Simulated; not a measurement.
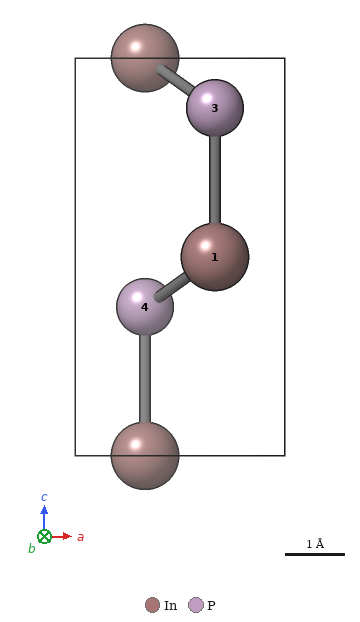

Figure 1. The structure (ball-and-stick view of the cell of the calculation, along the b axis; atoms are numbered from 1 in the order of the input). Near neighbours in the crystal (not all of them lie inside the picture): In has 4 P at 2.54 to 2.55 Å; P has 4 In at 2.54 to 2.55 Å.

Single-point calculation of InP

- system: InP (P6₃mc, 4 atoms in the cell)
- method: DFT, PBE, plane waves, PAW, no spin polarisation

The structure derives from a Materials Project entry. Figures and captions count atoms from 1; the log counts them from 0 in places.

**The input**
```yaml
crystal:
  lattice:
    - [4.1424639941, 0.0, 0.0]
    - [-2.071231997, 3.5874790531, 0.0]
    - [0.0, 0.0, 6.8039353706]
  atoms:
    - { symbol: In, position: [0.6666666667, 0.3333333333, 0.5003068131] }
    - { symbol: In, position: [0.3333333333, 0.6666666667, 0.0003068131] }
    - { symbol: P, position: [0.6666666667, 0.3333333333, 0.8746941869] }
    - { symbol: P, position: [0.3333333333, 0.6666666667, 0.3746941869] }
basis:
  ecutwfc: 420
kpoints:
  mp_grid: { grid: [12, 12, 6] }
hamiltonian:
  xc: pbe
scf:
  occupations: { method: gaussian, width: 0.02 }
  algorithm: density_mixing
output:
  forces: true
  eigenvalues: true
  stress: true
accuracy: low
```

Machine: 1 thread of Arm Neoverse N1, 24 GiB of memory available, shared host.

Launch command:
```bash
dft run input.yaml --threads 1 --pin off --max-ram 2560MiB --backend cpu --events-out ev --progress --plain --runs-dir out
```

**Log**
```
Engine: dft, aarch64-unknown-linux-gnu
Pseudopotentials: kind: paw
Pseudopotential: In, paw, valence charge 13, recommended cutoff 420 eV (normal), In.paw
Pseudopotential: P, paw, valence charge 5, recommended cutoff 420 eV (normal), P.paw
Functional definition: PBE
  parameter kappa = 0.804
  parameter beta = 0.06672455060314922
  exchange = pbe_x(kappa = kappa, mu = beta*pi^2/3)
  correlation = pbe_c(beta = beta)
Crystal: 4 atoms, lattice volume = 101.113 Å³
Basis set: ecut = 420 eV, 1967 PW (Γ), exchange–correlation on 60×60×96 points (8 copies of the dense FFT grid, shifted against one another)
Bands: 22, of which v1, the nominal top of the filled ones, is band 18 counted from 1 (17 counted from 0)
Symmetry: 12 space group operations
Space group: P63mc (ITA 186), of the structure as read, at distance tolerance 4.7e-5 Å
k-points: 76 of 864 (time reversal used)
Non-local potential: In, projectors of the file, l = 0: 2, l = 1: 2, l = 2: 2, l = 3: 2
Non-local potential: P, projectors of the file, l = 0: 2, l = 1: 2, l = 2: 2
PAW form: soft (Blöchl's): semilocal exchange-correlation on the pseudo side does not see the compensation charge
PAW one-centre angular grid: In, 590 points (default); XC on 64 Gauss nodes
PAW one-centre angular grid: P, 110 points (default); XC on 64 Gauss nodes
Initial density: superposition of atomic densities (neutral atoms: chi_scale 0, normalization atom), corrected by the library's trained network
Initial wavefunctions: pseudopotential atomic-orbital guess
Functional: x = pbe(κ = 0.804, μ = 0.2195149727645171), c = pbe(β = 0.06672455060314922)
SCF iter   1: F=—  HF=-12707.959935 eV  |F-HF|=—  |Δ(HF+E_count)|=         —  Δρ=1.89e-3  dr2=7.53e-3  ethr=1.77e-3  ⟨swp⟩=7.8  Hψ=9387  notcnv=0
preconditioner: auto → Resta (q_TF=auto, 2.297 Å⁻¹)  ε∞=3.8  [insulator: Δε(μ)=0.738 eV  Ē_g=13.298 eV  σ=0.020 eV  W_gap=1.00  n_scr=22 (ndim 8)  ℏωp=22.2 eV  f_vac=0.031  D(μ)=0.00/eV (n_scr^D=0)  ε∞_Penn≈3.8]
SCF iter   2: F=—  HF=-12707.953545 eV  |F-HF|=—  |Δ(HF+E_count)|=   6.39e-3  Δρ=9.48e-4  dr2=1.16e-3  ethr=2.09e-5  ⟨swp⟩=2.7  Hψ=4082  notcnv=0
SCF iter   3: F=—  HF=-12707.953361 eV  |F-HF|=—  |Δ(HF+E_count)|=   1.84e-4  Δρ=3.00e-4  dr2=1.74e-4  ethr=3.21e-6  ⟨swp⟩=3.0  Hψ=3108  notcnv=0
SCF iter   4: F=—  HF=-12707.953412 eV  |F-HF|=—  |Δ(HF+E_count)|=   5.06e-5  Δρ=1.38e-4  dr2=2.50e-5  ethr=4.83e-7  ⟨swp⟩=2.0  Hψ=2165  notcnv=0
SCF iter   5: F=—  HF=-12707.953433 eV  |F-HF|=—  |Δ(HF+E_count)|=   2.16e-5  Δρ=2.67e-5  dr2=8.09e-7  ethr=6.96e-8  ⟨swp⟩=3.0  Hψ=3468  notcnv=0
SCF iter   6: F=-12707.953434 eV  HF=-12707.953434 eV  |F-HF|=8.28e-8  |Δ(HF+E_count)|=   1.00e-6  Δρ=4.23e-6  dr2=2.57e-8  ethr=2.78e-10  ⟨swp⟩=7.8  Hψ=8484  notcnv=0
SCF 1 converged in 6 iterations: F = -12707.953434 eV  dr2 = 2.57e-8
  greatest PAW one-centre occupation: 0.981 electrons in one spin orbital (limit 2), on the In atom at site 0 (counted from 0), in its partial waves of l = 2
SCF converged after 6 iterations
Free energy (F): -12707.953434 eV
Harris-Foulkes:  -12707.953434 eV  (|F-HF|=8.28e-8)
Internal energy: -12707.953434 eV  (E = F + TS)
E sigma→0 (E₀):  -12707.953434 eV
Fermi energy:    7.362184 eV
--- Per-component energies (eV) ---
  E_band       = -105.852938
  E_kinetic    = 627.329277
  E_local      = -2806.709766  (includes V_loc(G=0)·N_el)
  E_nonlocal   = 802.997521
  E_hartree    = 1107.583364
  E_xc         = -553.260979
  E_vxc        = -319.830369  (∫ρ·V_xc dr)
  E_paw        = -9450.509652  (= ΣΔE_a)
  E_vpaw       = -624.810608  (= ΣTr[D̂ρ^β])
  E_aug_tail   = 0.000059  (compensation charges beyond the density's cutoff)
  E_ewald      = -2435.383259
  E_smearing   = -0.000000  (= −TS)
  E_closure    = 0.000000  (closes the sum)
  Σ components = -12707.953434   (vs F -12707.953434, Δ=0.00e0)
--- Forces (eV/Å), atoms counted from 1 ---
  atom   1  In     0.00000000     0.00000000     0.00006236
  atom   2  In    -0.00000000    -0.00000000     0.00006236
  atom   3  P      0.00000000     0.00000000    -0.00005897
  atom   4  P     -0.00000000    -0.00000000    -0.00005897
  max |Σ_I F_I| component: 6.77e-6 eV/Å
--- Stress (GPa, compression-positive) ---
        2.989466       0.000000       0.000000
        0.000000       2.989466       0.000000
        0.000000       0.000000       2.979574
  P = ⅓ Tr σ = 2.9862 GPa (29.862 kbar)
--- Band table (eV; the first three rows and the last of 76) ---
  k-point 0: bands = ["-7.3568", "-7.2376", "-7.2311", "-7.2311", "-7.2088", "-7.2088", "-7.1041", "-7.1041", "-7.0705", "-7.0705", "-4.5557", "-2.8406", "1.2245", "5.9584", "5.9584", "6.8729", "6.9852", "6.9852", "7.7388", "8.2292", "10.9423", "10.9423"]
  k-point 1: bands = ["-7.3490", "-7.2459", "-7.2300", "-7.2300", "-7.2106", "-7.2106", "-7.1015", "-7.1015", "-7.0724", "-7.0724", "-4.4769", "-3.0266", "1.5505", "5.9761", "6.0159", "6.0159", "6.9011", "6.9011", "8.3012", "8.4666", "11.0127", "11.0127"]
  k-point 2: bands = ["-7.3277", "-7.2683", "-7.2267", "-7.2267", "-7.2155", "-7.2155", "-7.0946", "-7.0946", "-7.0778", "-7.0778", "-4.2465", "-3.4426", "2.3794", "4.7219", "6.1793", "6.1793", "6.6858", "6.6858", "8.5093", "8.9606", "11.2177", "11.2177"]
  k-point 75: bands = ["-7.3795", "-7.3795", "-7.1766", "-7.1766", "-7.1705", "-7.1705", "-7.0927", "-7.0927", "-7.0888", "-7.0888", "-2.3127", "-2.3127", "1.3038", "1.3038", "3.7357", "3.7357", "5.5209", "5.5209", "9.5276", "9.5276", "11.6435", "11.6435"]
```

**Key numbers**

- outcome: converged
- space group (tolerance 0.01 Å): P6₃mc (186)
- electrons treated: 36
- free energy: −12707.9534 eV
- Fermi energy: 7.362 eV
- gap on the k-point mesh: 0.75 eV
- pressure: 2.99 GPa
- largest force (length of the vector): under 0.001 eV/Å
- wall time: 26 s
- peak memory: 0.39 GiB

**Remarks**

Settings chosen away from the usual ones: accuracy set to low; scf.algorithm set to density_mixing. These settings are looser than, or depart from, a standard set-up, so the numbers are not reference values for this system. The input asks for low accuracy.
